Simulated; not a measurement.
## Bands, cutoff and cost in G0W0 for RbCaH3 (Pm-3m)

Wanted: a G0W0 gap for RbCaH3 (Pm-3m) that is converged in bands and cutoff, or an estimate of the limit.

Calculated with an electronic-structure code; G0W0 on PBE, plane waves, PAW.

### 1. The structure

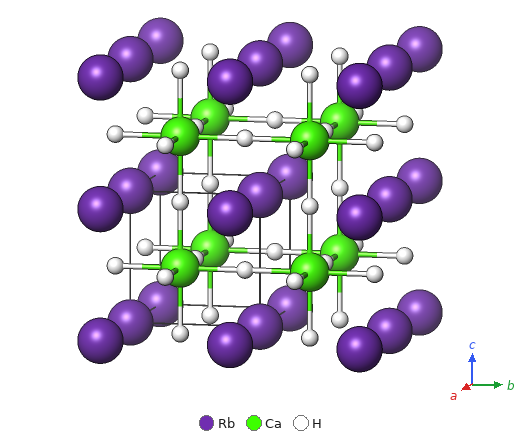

Start, viewed slightly off an axis; rubidium purple, calcium green, hydrogen white. 2×2×2 cells are drawn. Some periodic images of atoms are drawn too.

The cell and positions come from the Crystallography Open Database and are kept as given unless a step says otherwise. The default PAW set here is soft_2. Its files were made with PBE.

### 2. 213 empty bands, screening to 100 eV

Now the one-shot GW correction: screening in the RPA, then the self-energy of the levels asked for.

input.yaml reads:

```yaml
crystal:
  lattice:
    - [4.547, 0.0, 0.0]
    - [0.0, 4.547, 0.0]
    - [0.0, 0.0, 4.547]
  atoms:
    - { symbol: Rb, position: [0.0, 0.0, 0.0] }
    - { symbol: Ca, position: [0.5, 0.5, 0.5] }
    - { symbol: H, position: [0.0, 0.5, 0.5] }
    - { symbol: H, position: [0.5, 0.0, 0.5] }
    - { symbol: H, position: [0.5, 0.5, 0.0] }
kpoints:
  mp_grid: { grid: [4, 4, 4] }
hamiltonian:
  xc: pbe
scf:
  occupations: { method: fixed }
gw:
  n_empty_bands: 213
  ecut_chi: 100.0
  qp_bands: [v2, c2]
  qp_kpoints: band_edges
  screening: { model: contour_deformation }
```

Started as:

```
$ dft run input.yaml --threads 3 --pin off --max-ram 64512MiB --backend cuda --events-out ev --progress --plain --runs-dir out --devices 1 --max-vram 24GiB  # rebuilt from the run's record
```

Numbers of over 12 decimals in the logs are rounded to 6 here.

The log of the run:

```text
GPUs: using 1 of 1 available (devices: 1).
Engine: dft, x86_64-unknown-linux-gnu
Pseudopotentials: kind: paw
Pseudopotential: Rb, paw, valence charge 9, recommended cutoff 420 eV (normal), Rb.paw
Pseudopotential: Ca, paw, valence charge 10, recommended cutoff 420 eV (normal), Ca.paw
Pseudopotential: H, paw, valence charge 1, recommended cutoff 420 eV (normal), H.paw
Functional definition: PBE
  parameter kappa = 0.804
  parameter beta = 0.066725
  exchange = pbe_x(kappa = kappa, mu = beta*pi^2/3)
  correlation = pbe_c(beta = beta)
device memory: the entry about to start is reckoned to put 0.6 GiB on a device that reports 72.8 GiB free (of which the cap on the GPU budget leaves the run 24.0 GiB)
GPU FFT provider: cuFFT
GPU libraries: cuBLAS 13.8.2, cuFFT 12.4.0, cuSOLVER 12.3.4
Crystal: 5 atoms, lattice volume = 94.010 Å³
Basis set: ecut = 420 eV, 1839 PW (Γ)
Bands: 16, of which v1, the nominal top of the filled ones, is band 11 counted from 1 (10 counted from 0)
Symmetry: 48 space group operations
Space group: Pm-3m (ITA 221), of the structure as read, at distance tolerance 4.5e-5 Å
k-points: 10 of 64
Non-local potential: Rb, projectors of the file, l = 0: 3, l = 1: 2, l = 2: 2
Non-local potential: Ca, projectors of the file, l = 0: 3, l = 1: 2, l = 2: 2
Non-local potential: H, projectors of the file, l = 0: 2, l = 1: 1
PAW form: soft (Blöchl's): semilocal exchange-correlation on the pseudo side does not see the compensation charge
PAW one-centre angular grid: Rb, 110 points (default); XC on 64 Gauss nodes
PAW one-centre angular grid: Ca, 110 points (default); XC on 64 Gauss nodes
PAW one-centre angular grid: H, 110 points (default); XC on 64 Gauss nodes
Initial density: superposition of atomic densities (neutral atoms: chi_scale 0, normalization atom), corrected by the library's trained network
Initial wavefunctions: pseudopotential atomic-orbital guess
GPU buffer pool allocated for 32768 grid points (all kernels)
GPU transforms: local potential and band sums: pruned to the plane-wave sphere, on 32×32×32
Functional: x = pbe(κ = 0.804, μ = 0.219515), c = pbe(β = 0.066725)
SCF iter   1: F=—  HF=-5133.748724 eV  |F-HF|=—  |Δ(HF+E_count)|=         —  Δρ=9.19e-4  dr2=1.05e-3  ethr=1.77e-3  ⟨swp⟩=4.8  Hψ=767  notcnv=0  defer=21
preconditioner: auto → Resta (q_TF=auto, 2.142 Å⁻¹)  ε∞=2.6  [insulator: Δε(μ)=3.267 eV  Ē_g=10.604 eV  n_scr=18 (ndim 8)  ℏωp=13.3 eV  f_vac=0.000  ε∞_Penn≈2.6]
SCF iter   2: F=—  HF=-5133.749173 eV  |F-HF|=—  |Δ(HF+E_count)|=   4.49e-4  Δρ=4.78e-4  dr2=2.62e-4  ethr=4.78e-6  ⟨swp⟩=3.0  Hψ=420  notcnv=0  defer=25
SCF iter   3: F=—  HF=-5133.749235 eV  |F-HF|=—  |Δ(HF+E_count)|=   6.19e-5  Δρ=9.27e-5  dr2=7.53e-6  ethr=1.19e-6  ⟨swp⟩=3.4  Hψ=260  notcnv=0  defer=26
SCF iter   4: F=—  HF=-5133.749241 eV  |F-HF|=—  |Δ(HF+E_count)|=   5.84e-6  Δρ=1.82e-5  dr2=3.14e-7  ethr=3.42e-8  ⟨swp⟩=2.5  Hψ=214  notcnv=0  defer=19
iter 5 did not close the SCF: its close was put off for the readings that it lacked (scf_convergence_deferred on its scf_iter line)
SCF iter   5: F=-5133.749242 eV  HF=-5133.749242 eV  |F-HF|=3.43e-8  |Δ(HF+E_count)|=   4.98e-7  Δρ=3.84e-6  dr2=1.27e-8  ethr=1.43e-9  ⟨swp⟩=2.3  Hψ=220  notcnv=0  defer=19
SCF iter   6: F=-5133.749242 eV  HF=-5133.749242 eV  |F-HF|=1.27e-9  |Δ(HF+E_count)|=   3.85e-8  Δρ=6.22e-7  dr2=3.77e-10  ethr=5.76e-11  ⟨swp⟩=8.1  Hψ=973  notcnv=0
SCF 1 converged in 6 iterations: F = -5133.749242 eV  dr2 = 3.77e-10
  greatest PAW one-centre occupation: 0.995 electrons in one spin orbital (limit 2), on the Ca atom at site 1 (counted from 0), in its partial waves of l = 0
device memory: the entry about to start is reckoned to put 0.6 GiB on a device that reports 74.9 GiB free (of which the cap on the GPU budget leaves the run 24.0 GiB)
NSCF: frozen V_eff on 10 k-points, pencils in batches of 32, up to order 64
the band table was solved once the SCF had ended and its energy, with any forces and stress, was formed, with the checks that follow a solve (956 applications of the Hamiltonian). They found nothing against the state; the energy, forces and stress were not computed again (output.eigenvalues in the input reference)
device memory: the entry about to start is reckoned to put 3.9 GiB on a device that reports 74.9 GiB free (of which the cap on the GPU budget leaves the run 24.0 GiB)
NSCF: frozen V_eff on 10 k-points
G₀W₀ screening: q 1/10
[... further progress lines ...]
SCF converged after 6 iterations
Free energy (F): -5133.749242 eV
Harris-Foulkes:  -5133.749242 eV  (|F-HF|=1.27e-9)
Internal energy: -5133.749242 eV  (E = F + TS)
E sigma→0 (E₀):  -5133.749242 eV
Fermi energy:    1.989825 eV
--- Per-component energies (eV) ---
  E_band       = -260.969017
  E_kinetic    = 510.498185
  E_local      = -1418.979812  (includes V_loc(G=0)·N_el)
  E_nonlocal   = 240.599923
  E_hartree    = 426.813067
  E_xc         = -295.332053
  E_vxc        = -343.548913  (∫ρ·V_xc dr)
  E_paw        = -3477.677767  (= ΣΔE_a)
  E_vpaw       = -103.161040  (= ΣTr[D̂ρ^β])
  E_aug_tail   = -0.003438  (compensation charges beyond the density's cutoff)
  E_ewald      = -1119.667348
  E_smearing   = -0.000000  (= −TS)
  E_closure    = -0.000000  (closes the sum)
  Σ components = -5133.749242   (vs F -5133.749242, Δ=0.00e0)
--- Band table (eV; the first three rows and the last of 10) ---
  k-point 0: bands = [... 7 lower, -7.3381, -0.6735, 1.6456, 1.6456, 8.1863, 8.1863, 8.1863, 9.5347, ... 1 higher]
  k-point 1: bands = [... 7 lower, -7.3321, -0.2051, 1.6529, 1.7527, 7.9183, 7.9183, 8.2032, 8.3208, ... 1 higher]
  k-point 2: bands = [... 7 lower, -7.3261, 0.5435, 1.3369, 1.8692, 7.7048, 7.7048, 7.9753, 8.2592, ... 1 higher]
  k-point 9: bands = [... 7 lower, -7.4556, 1.8078, 1.8078, 1.8078, 6.5215, 6.5215, 6.5215, 7.8656, ... 1 higher]
--- G₀W₀: contour deformation, 6 samples at zero and on the imaginary axis and 2 off it, 64 q-points, 213 empty bands' worth ---
  eigenvalues of the whole cell's RPA ε∞ on this k-mesh (on a slab, of 1 + 4πα/V) = 2.8780, 2.8780, 2.8780; static W/v taken at q = 0 is 0.347467
  bands read: the sum over 224 bands ends inside a degenerate multiplet in 1 slot, whose members it reads at an even weight; the widest, k=8: bands 224 to 225 (counted from 1) at 1/2 each
  gw.qp_kpoints: band_edges: 10 of 10 stored k-points solved, in 1 pass; an edge of the gap read off the rows below is read off those points alone
  `?` marks the rows in doubt; gw_qp.tsv's column doubts and the gw_qp event give each row's grounds
    ik  band        ε_KS         Σx   Σc(E_QP)       V_xc       Z   E_QP_lin       E_QP  E_QP is
     0    10      1.6456   -14.4736     2.2234   -10.8717  0.7554     0.2236     0.2670  root
     0    11      1.6456   -14.4736     2.2234   -10.8717  0.7554     0.2236     0.2670  root
     0    12      8.1863    -6.6449    -5.2676   -13.8425  0.7646    10.2254    10.1163  root ?
     0    13      8.1863    -6.6449    -5.2676   -13.8425  0.7646    10.2254    10.1163  root ?
     1    10      1.6529   -14.5259     2.2491   -10.8435  0.7581     0.1729     0.2196  root
     1    11      1.7527   -14.5780     2.1935   -11.0183  0.7563     0.3451     0.3865  root
     1    12      7.9183    -6.3700    -5.0737   -13.2742  0.7698     9.8427     9.7488  root
     1    13      7.9183    -6.3700    -5.0737   -13.2742  0.7698     9.8427     9.7488  root
     2    10      1.3369   -13.9928     2.3010   -10.1654  0.7602    -0.2472    -0.1895  root
     2    11      1.8692   -14.7181     2.1693   -11.1954  0.7569     0.4764     0.5158  root
     2    12      7.7048    -6.2264    -4.9559   -12.9528  0.7729     9.5610     9.4753  root
     2    13      7.7048    -6.2264    -4.9559   -12.9528  0.7729     9.5610     9.4753  root
     3    10      1.7302   -14.5042     2.2085   -10.8938  0.7576     0.2845     0.3283  root
     3    11      1.8113   -14.7056     2.2273   -11.0370  0.7603     0.3248     0.3700  root
     3    12      6.7045    -4.9805    -3.9490   -10.0811  0.8021     7.8802     7.8561  root
     3    13      7.6040    -5.8098    -4.7563   -12.2385  0.7810     9.3451     9.2765  root
     4    10      1.6324   -14.3283     2.2410   -10.5713  0.7634     0.0646     0.1164  root
     4    11      1.8750   -14.7173     2.2022   -11.1011  0.7594     0.4181     0.4610  root
     4    12      6.1383    -4.7931    -3.7330    -9.5613  0.8083     7.1908     7.1734  root
     4    13      7.3948    -5.7221    -4.6576   -12.0025  0.7836     9.0804     9.0176  root
     5    10      1.9898   -14.9175     2.2494   -11.1468  0.7650     0.4203     0.4685  root
     5    11      1.9898   -14.9175     2.2494   -11.1468  0.7650     0.4203     0.4685  root
     5    12      5.2707    -4.2649    -3.5271    -8.6953  0.8189     6.1853     6.1739  root
     5    13      7.1291    -5.3801    -4.4535   -11.3525  0.7911     8.6973     8.6480  root
     6    10      1.8191   -14.6433     2.2268   -10.9748  0.7599     0.3321     0.3774  root
     6    11      1.8191   -14.6433     2.2268   -10.9748  0.7599     0.3321     0.3774  root
[...]
8    10      1.8988   -14.6920     2.2673   -10.8976  0.7636     0.3217     0.3717  root
     8    11      1.8988   -14.6920     2.2673   -10.8976  0.7636     0.3217     0.3717  root
     8    12      5.8368    -4.7251    -3.7303    -9.5021  0.8113     6.9008     6.8835  root
     8    13      6.7766    -5.3597    -4.2060   -10.9322  0.7960     8.1803     8.1431  root
     9    10      1.8078   -14.4735     2.2866   -10.6545  0.7620     0.2234     0.2753  root
     9    11      1.8078   -14.4735     2.2866   -10.6545  0.7620     0.2234     0.2753  root
     9    12      6.5215    -5.4440    -4.0632   -10.7956  0.7987     7.8414     7.8100  root
     9    13      6.5215    -5.4440    -4.0632   -10.7956  0.7987     7.8414     7.8100  root
```

Elapsed: 8.7 s, on 1 × NVIDIA H100 80GB HBM3 (shared by 3 runs) with 3 threads of AMD EPYC 7R13 (Zen 3), shared host; peak memory 1.2 GiB; 9.8 s of CPU time.

Reading the cycles: dr2 is the Hartree energy of the density residual (eV), the measure of convergence; HF is the Harris–Foulkes estimate of the energy, which meets the free energy F at convergence.

This step gave:

```yaml
bands_summed: 224
rpa_eps_infinity_on_this_mesh_eigenvalues: 2.878, 2.878, 2.878
plane_waves_in_the_screening_matrix: 203
q_points_in_the_mesh: 64
g0w0_gap_on_the_mesh: 5.658 eV
k_of_the_valence_top: 0, 0, -0.5
k_of_the_conduction_bottom: 0, -0.5, -0.5
starting_gap_on_the_mesh: 3.281 eV
z_at_the_valence_top: 0.7569
z_at_the_conduction_bottom: 0.8189
least_direct_g0w0_gap_on_the_computed_points: 5.705 eV
```

The gap on the mesh goes from 3.28 eV to 5.66 eV, a correction of +2.38 eV, though a band edge has moved to another state.

### 3. 603 empty bands, screening to 200 eV

Another rung: the empty bands reach about as high as the screening cutoff, so the two stay in balance.

input.yaml: that of step 2 with these lines changed.

```diff
@@ -18,4 +18,4 @@
 gw:
-  n_empty_bands: 213
-  ecut_chi: 100.0
+  n_empty_bands: 603
+  ecut_chi: 200.0
   qp_bands: [v2, c2]
```

The log of the run:

```text
GPUs: using 1 of 1 available (devices: 1).
[...]
GPU FFT provider: cuFFT
GPU libraries: cuBLAS 13.8.2, cuFFT 12.4.0, cuSOLVER 12.3.4
Crystal: 5 atoms, lattice volume = 94.010 Å³
Basis set: ecut = 420 eV, 1839 PW (Γ)
Bands: 16, of which v1, the nominal top of the filled ones, is band 11 counted from 1 (10 counted from 0)
Symmetry: 48 space group operations
[...]
k-points: 10 of 64
[...]
GPU buffer pool allocated for 32768 grid points (all kernels)
[...]
SCF iter   1: F=—  HF=-5133.748724 eV  |F-HF|=—  |Δ(HF+E_count)|=         —  Δρ=9.19e-4  dr2=1.05e-3  ethr=1.77e-3  ⟨swp⟩=4.8  Hψ=767  notcnv=0  defer=21
[...]
SCF iter   6: F=-5133.749242 eV  HF=-5133.749242 eV  |F-HF|=1.27e-9  |Δ(HF+E_count)|=   3.85e-8  Δρ=6.22e-7  dr2=3.77e-10  ethr=5.76e-11  ⟨swp⟩=8.1  Hψ=973  notcnv=0
SCF 1 converged in 6 iterations: F = -5133.749242 eV  dr2 = 3.77e-10
[...]
NSCF: frozen V_eff on 10 k-points, pencils in batches of 32, up to order 64
[...]
NSCF: frozen V_eff on 10 k-points
G₀W₀ screening: q 1/10
[... further progress lines ...]
SCF converged after 6 iterations
Free energy (F): -5133.749242 eV
[...]
Internal energy: -5133.749242 eV  (E = F + TS)
E sigma→0 (E₀):  -5133.749242 eV
Fermi energy:    1.989825 eV
[...]
--- Band table (eV; the first three rows and the last of 10) ---
  k-point 0: bands = [... 7 lower, -7.3381, -0.6735, 1.6456, 1.6456, 8.1863, 8.1863, 8.1863, 9.5347, ... 1 higher]
  k-point 1: bands = [... 7 lower, -7.3321, -0.2051, 1.6529, 1.7527, 7.9183, 7.9183, 8.2032, 8.3208, ... 1 higher]
  k-point 2: bands = [... 7 lower, -7.3261, 0.5435, 1.3369, 1.8692, 7.7048, 7.7048, 7.9753, 8.2592, ... 1 higher]
  k-point 9: bands = [... 7 lower, -7.4556, 1.8078, 1.8078, 1.8078, 6.5215, 6.5215, 6.5215, 7.8656, ... 1 higher]
[...]
0    10      1.6456   -14.4736     2.0864   -10.8717  0.7540     0.0764     0.1301  root
     0    11      1.6456   -14.4736     2.0864   -10.8717  0.7540     0.0764     0.1301  root
     0    12      8.1863    -6.6449    -5.3995   -13.8425  0.7635    10.0763     9.9844  root
     0    13      8.1863    -6.6449    -5.3995   -13.8425  0.7635    10.0763     9.9844  root
     1    10      1.6529   -14.5259     2.1118   -10.8435  0.7567     0.0250     0.0824  root
     1    11      1.7527   -14.5780     2.0522   -11.0183  0.7548     0.1936     0.2451  root
     1    12      7.9183    -6.3700    -5.1986   -13.2742  0.7687     9.7026     9.6239  root
     1    13      7.9183    -6.3700    -5.1986   -13.2742  0.7687     9.7026     9.6239  root
[...]
9    10      1.8078   -14.4735     2.1500   -10.6545  0.7606     0.0758     0.1387  root
     9    11      1.8078   -14.4735     2.1500   -10.6545  0.7606     0.0758     0.1387  root
     9    12      6.5215    -5.4440    -4.1675   -10.7956  0.7979     7.7316     7.7057  root
     9    13      6.5215    -5.4440    -4.1675   -10.7956  0.7979     7.7316     7.7057  root
```

Run time: 18 s. Hardware: 1 × NVIDIA H100 80GB HBM3 (shared by 3 runs) with 3 threads; peak memory 1.9 GiB; 25 s of CPU time.

This step gave:

* bands summed: 614
* RPA ε∞ on this mesh (eigenvalues): 2.876, 2.876, 2.876
* plane waves in the screening matrix: 619
* q-points in the mesh: 64
* G0W0 gap on the mesh: 5.738 eV
* k of the valence top: 0, 0, -0.5
* k of the conduction bottom: 0, -0.5, -0.5
* starting gap on the mesh: 3.281 eV
* Z at the valence top: 0.7553
* Z at the conduction bottom: 0.8184
* least direct G0W0 gap on the computed points: 5.789 eV

Against the run with 4×4×4 mesh, 213 empty bands, screening to 100 eV, the gap moves by +0.08 eV.

### 4. Changing the frequency model: 4×4×4 mesh, 603 empty bands, screening to 200 eV, plasmon pole

A plasmon pole stands in for the full frequency dependence of the screening; this run shows what that costs in accuracy.

input.yaml: that of step 3 with these lines changed.

```diff
@@ -22,2 +22,2 @@
   qp_kpoints: band_edges
-  screening: { model: contour_deformation }
+  screening: { model: godby_needs }
```

The log of the run:

```text
GPUs: using 1 of 1 available (devices: 1).
[...]
GPU FFT provider: cuFFT
GPU libraries: cuBLAS 13.8.2, cuFFT 12.4.0, cuSOLVER 12.3.4
Crystal: 5 atoms, lattice volume = 94.010 Å³
Basis set: ecut = 420 eV, 1839 PW (Γ)
Bands: 16, of which v1, the nominal top of the filled ones, is band 11 counted from 1 (10 counted from 0)
Symmetry: 48 space group operations
[...]
k-points: 10 of 64
[...]
1    13      7.9183    -6.3700    -5.0613   -13.2742  0.7868     9.8097     9.7612  root
[...]
9    10      1.8078   -14.4735     2.1157   -10.6545  0.7792     0.0714     0.1043  root
     9    11      1.8078   -14.4735     2.1157   -10.6545  0.7792     0.0714     0.1043  root
     9    12      6.5215    -5.4440    -4.0948   -10.7956  0.8140     7.7982     7.7784  root
     9    13      6.5215    -5.4440    -4.0948   -10.7956  0.8140     7.7982     7.7784  root
[key lines of the parts left out:]
SCF converged after 6 iterations
Free energy (F): -5133.749242 eV
Fermi energy:    1.989825 eV
```

Wall time 24 s (1 × NVIDIA H100 80GB HBM3 (shared by 3 runs) with 3 threads); peak memory 2.8 GiB.

Numbers from this step:

```
bands summed                                 : 614
plasmon-pole fit frequency                   : 17.96 eV
RPA ε∞ on this mesh (eigenvalues)            : 2.876, 2.876, 2.876
plane waves in the screening matrix          : 619
G0W0 gap on the mesh                         : 5.788 eV
k of the valence top                         : 0, 0, -0.5
k of the conduction bottom                   : 0, -0.5, -0.5
starting gap on the mesh                     : 3.281 eV
least direct G0W0 gap on the computed points : 5.844 eV
```

Against the run with 4×4×4 mesh, 603 empty bands, screening to 200 eV, the gap moves by +0.05 eV.

### 5. Side by side

Times are wall times on 1 × NVIDIA H100 80GB HBM3 (shared by 3 runs) with 3 threads of AMD EPYC 7R13 (Zen 3), shared host, good to a factor of about two.

```
 mesh        files            frequency  bands summed  cutoff (eV)  start (eV)  G0W0 (eV)   time  host memory (GiB)
4×4×4  default PAW  contour deformation           224          100       3.281      5.658  8.7 s                1.2
4×4×4  default PAW  contour deformation           614          200       3.281      5.738   18 s                1.9
4×4×4  default PAW         plasmon pole           614          200       3.281      5.788   24 s                2.8
```

The parts of the quasiparticle energy at the two band edges (eV; QP = start + Σx + Σc − Vxc):

```
      run               edge  start      Σx     Σc     Vxc     Z    QP
224 bands        valence top   1.87  -14.72   2.17  -11.20  0.76  0.52
224 bands  conduction bottom   5.27   -4.26  -3.53   -8.70  0.82  6.17
614 bands        valence top   1.87  -14.72   2.02  -11.20  0.76  0.37
614 bands  conduction bottom   5.27   -4.26  -3.59   -8.70  0.82  6.11
```

 Where G0W0 reorders the edges (224 bands and 614 bands), the two states listed lie further apart at the start than the starting gap.

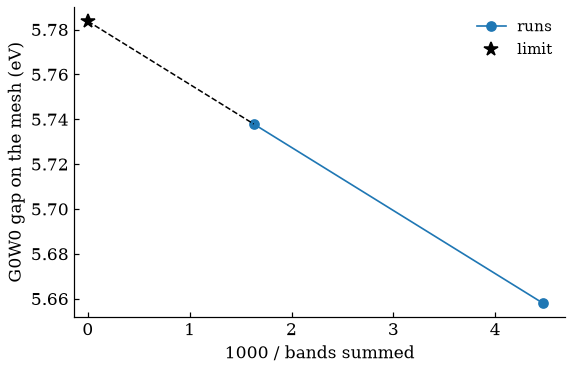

The gap against one over the number of bands; the dashed line carries the two highest rungs to the limit.

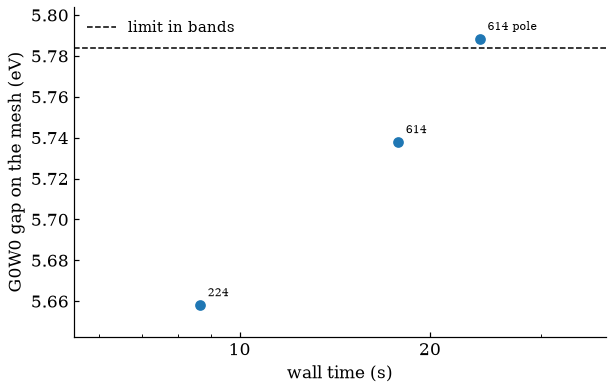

Result against wall time.

### 6. Outcome

```yaml
224_bands_100_ev: 5.658 eV
614_bands_200_ev: 5.738 eV
estimated_limit_in_bands_and_cutoff: 5.78 eV
mesh_and_start: 4×4×4, PBE
```

A line in one over the bands through the two rungs gives 5.78 eV, +0.05 eV from the top rung; with two points alone it is an unchecked estimate. The rungs stand 0.13 eV (224 bands) and 0.05 eV (614 bands) from it. From 224 to 614 bands the gap moves by +0.08 eV while the time grows 2.1-fold. Σc changes by −0.15 eV at the valence top and −0.07 eV at the conduction bottom, so the valence edge carries most of the change. The plasmon-pole model gives +0.05 eV against contour deformation, 2 % of the correction, and saved no time in this program. This is the ideal cubic cell; many perovskites, halides above all, are cubic only on average, and local tilts or off-centring can widen the gap. The many-body steps are scalar-relativistic: spin-orbit coupling is not in them.

[Paths, hosts, dates, memory and timing lines, banners, echoed tables and standing remarks are left out of the program output.]

[Logs are printed without paths, hosts, clocks, repeated set-up lines and the standing remarks that a program may print on its own settings, such as how far it seeks lower states.]

[Runs of the session that timed out or met a known fault of the program may be left out.]

[Cells called generated may have been cut or substituted from an entry of the Crystallography Open Database or the Materials Project.]

[Hosts, paths, dates, database ids (printed as entryN), source tags and the programs' standing remarks are cut or masked in the printed files.]
